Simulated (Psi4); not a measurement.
# CO2 (carbon dioxide): M06-2X/cc-pVTZ

Aim: the vertical ionisation energy of CO2 (carbon dioxide) at M06-2X/cc-pVTZ, from 2 runs. 

The calculation is run with Psi4 1.11.

**Measured values to compare with.**

NIST CCCBDB quotes, for the gas: vertical ionisation energy 13.78 eV.

The results are compared with them further down.

## Step 1: The structure to begin with

CO2 has 3 atoms, charge 0, and is taken as a singlet. As SMILES, `O=C=O`. The coordinates come from a PBE0-D4/def2-TZVP relaxation.

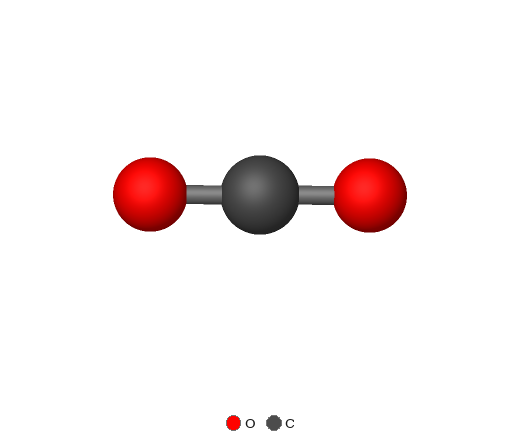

Viewed from a chosen angle; oxygen red, carbon dark grey.

## Step 2: Energy and gradient at M06-2X/cc-pVTZ

Contents of co2.dat:

```
memory 2200 mb

molecule geom {
  0 1
  O      0.371620    -1.091900     0.088230
  C      0.000120     0.000050     0.000070
  O     -0.371750     1.091850    -0.088290
  symmetry c1
}

set {
  basis                cc-pVTZ
  puream               true
  e_convergence        1e-09
  d_convergence        1e-08
  scf_type             pk
  dft_radial_points    99
  dft_spherical_points 590
}

result = gradient("m06-2x")
```

Run with:

```bash
$ psi4 -i co2.dat -o co2.out -n 1
```

co2.out:

```text
[...]
  Running in c1 symmetry.
[...]
  Nuclear repulsion =   58.554711849314685
[...]
  Multiplicity = 1
[...]
  Nalpha       = 11
  Nbeta        = 11
[...]
    Number of basis functions: 90
[...]
   @RKS iter   1:  -188.49391896043818   -4.57390e-01   6.21537e-03 ADIIS/DIIS
[...]
   @RKS iter  10:  -188.59160435886480   -2.21689e-12   1.55922e-09 DIIS
[...]
    Orbital Energies [Eh]
    ---------------------
    Doubly Occupied:
       1A    -19.710774     2A    -19.710720     3A    -10.737478
       4A     -1.297369     5A     -1.248646     6A     -0.664198
       7A     -0.613716     8A     -0.611229     9A     -0.611229
      10A     -0.451457    11A     -0.451457
[...]
  @RKS Final Energy:  -188.59160435886480
   => Energetics <=
    Nuclear Repulsion Energy =             58.5547118493146854
    One-Electron Energy =                -373.0940444377382050
    Two-Electron Energy =                 136.7826169666545013
    DFT Exchange-Correlation Energy =     -10.8348887370957776
    Empirical Dispersion Energy =           0.0000000000000000
    VV10 Nonlocal Energy =                  0.0000000000000000
    Total Energy =                       -188.5916043588647995
[...]
 Multipole Moments:
 ------------------------------------------------------------------------------------
     Multipole            Electronic (a.u.)      Nuclear  (a.u.)        Total (a.u.)
 ------------------------------------------------------------------------------------
 L = 1.  Multiply by 2.5417464519 to convert [e a0] to [Debye]
 Dipole X            :          0.0002286           -0.0000006            0.0002280
 Dipole Y            :          0.0000969           -0.0000002            0.0000967
 Dipole Z            :         -0.0000000           -0.0000000           -0.0000000
 Magnitude           :                                                    0.0002477
[...]
  -Total Gradient:
     Atom            X                  Y                   Z
    ------   -----------------  -----------------  -----------------
       1        0.001048224453    -0.003194043357    -0.000000000000
       2        0.000059444576     0.000034824569     0.000000000000
       3       -0.001107278515     0.003159355736     0.000000000000
[...]
```

Wall time 41 s (1 thread of Intel Xeon at 2.50GHz (Skylake/Cascade Lake), shared host); peak memory 1.3 GiB.

## Step 3: The doublet cation: a single-point energy at UM06-2X/cc-pVTZ

Contents of calc.in:

```
memory 2200 MB

molecule mol {
  1 2
  O      0.371620    -1.091900     0.088230
  C      0.000120     0.000050     0.000070
  O     -0.371750     1.091850    -0.088290
  units angstrom
  symmetry c1
}

set {
  basis                cc-pVTZ
  reference            uks
  puream               true
  e_convergence        1e-09
  d_convergence        1e-08
  scf_type             pk
  dft_radial_points    99
  dft_spherical_points 590
  maxiter              100
}

E, wfn = energy('m06-2x', return_wfn=True)
oeprop(wfn, 'WIBERG_LOWDIN_INDICES', 'MULLIKEN_CHARGES', 'QUADRUPOLE')
print_variables()
```

Run with:

```bash
$ psi4 -n 1 calc.in calc.out
```

calc.out (excerpt; [...] marks lines left out):

```text
[...]
  Running in c1 symmetry.
[...]
  Nuclear repulsion =   58.554711849314685
[...]
  Multiplicity = 2
[...]
  Nalpha       = 11
  Nbeta        = 10
[...]
    Number of basis functions: 90
[...]
   @UKS iter   1:  -188.02851995463419    8.00931e-03   3.48476e-03 DIIS/ADIIS
[...]
   @UKS iter  12:  -188.07532028136728   -2.18847e-12   1.32765e-09 DIIS
[...]
   @S^2 Observed:                7.891024141E-01
[...]
  @UKS Final Energy:  -188.07532028136728
   => Energetics <=
    Nuclear Repulsion Energy =             58.5547118493146854
    One-Electron Energy =                -364.6507732849551076
    Two-Electron Energy =                 128.6376333550587674
    DFT Exchange-Correlation Energy =     -10.6168922007856210
    Empirical Dispersion Energy =           0.0000000000000000
    VV10 Nonlocal Energy =                  0.0000000000000000
    Total Energy =                       -188.0753202813672829
[...]
 Multipole Moments:
 ------------------------------------------------------------------------------------
     Multipole            Electronic (a.u.)      Nuclear  (a.u.)        Total (a.u.)
 ------------------------------------------------------------------------------------
 L = 1.  Multiply by 2.5417464519 to convert [e a0] to [Debye]
 Dipole X            :          0.0002695           -0.0000006            0.0002689
 Dipole Y            :          0.0000764           -0.0000002            0.0000762
 Dipole Z            :         -0.0000000           -0.0000000           -0.0000000
 Magnitude           :                                                    0.0002795
 L = 2.  Multiply by 1.3450342976 to convert [e a0^2] to [Debye ang]
 Quadrupole XX       :        -16.7568105            7.8920049           -8.8648055
 Quadrupole XY       :         23.0628888          -23.2618525           -0.1989637
[...]
  Mulliken Charges: (a.u.)
   Center  Symbol    Alpha    Beta     Spin     Total
       1     O     4.20706  3.58773  0.61933  0.20521
       2     C     2.58589  2.82452 -0.23863  0.58958
       3     O     4.20704  3.58775  0.61930  0.20521
   Total alpha = 11.00000, Total beta = 10.00000, Total charge =  1.00000
  Wiberg Bond Indices using Orthogonal Lowdin Orbitals:
  Total Bond Index:
  Irrep: 1 Size: 3 x 3
[...]
```

Wall time 39 s (1 thread of Intel Xeon at 2.50GHz (Skylake/Cascade Lake), shared host); peak memory 1.3 GiB.

## Step 4: What came out

Level: M06-2X/cc-pVTZ.

```
                                          quantity          value
                         singlet CO2: total energy  -188.59160 Eh
                        singlet CO2: dipole moment         0.00 D
                          singlet CO2: HOMO energy      -12.28 eV
                          singlet CO2: LUMO energy        2.28 eV
                        singlet CO2: HOMO–LUMO gap       14.57 eV
             singlet CO2: largest force on an atom     0.173 eV/Å
                      doublet cation: total energy  -188.07532 Eh
doublet cation: HOMO energy (highest over α and β)      -22.09 eV
 doublet cation: LUMO energy (lowest over α and β)      -15.86 eV
                              doublet cation: ⟨S²⟩          0.789
vertical ionisation energy (to the doublet cation)      14.049 eV
```

Removing an electron at fixed nuclei costs 14.05 eV (324 kcal/mol). The negative HOMO energy of the first species, 12.28 eV, lies 1.76 eV below that difference. The measured vertical value is 13.78 eV (NIST CCCBDB): this level is 0.27 eV (2.0 %) too high.
